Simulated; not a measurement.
# Relaxation around Si on the F site in LiF

Si on the F site in LiF, a crystal with space group Fm3̄m: charge state +1, in a supercell of 54 atoms whose total spin moment was set to 2 μB. The atoms were relaxed with PBEsol.

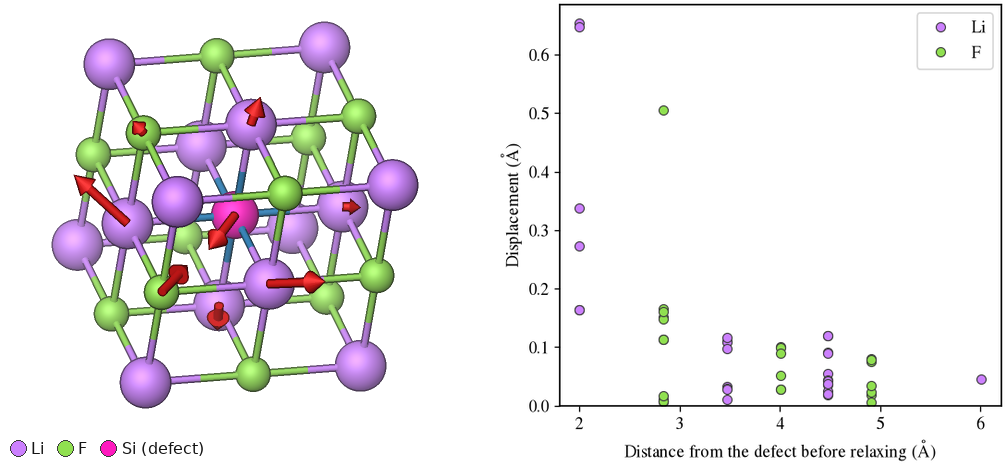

Left: the surroundings of the defect before relaxing, with arrows 2 times as long as the displacements. Right: how far each other atom moves.

The nearest neighbours of the Si atom are six Li. Their distance from it grows from 2.00 to 2.38 Å on average. They don't all do so alike: afterwards they lie between 2.26 and 2.51 Å away. One F from farther out comes as near as that, 1.85 Å away. Si itself leaves the site's centre by 0.49 Å. The largest displacement of another atom is 0.65 Å; beyond 4.2 Å, half the shortest distance between a defect and its periodic image, no atom moves by more than 0.12 Å.

Measured cost: 2.5 min on 4 threads of Arm Neoverse V1, shared host (relaxation of atoms, PBEsol, spin-polarised, Li27SiF26, 54 atoms, charge +1, k-mesh 1×1×1, cutoff 420 eV).
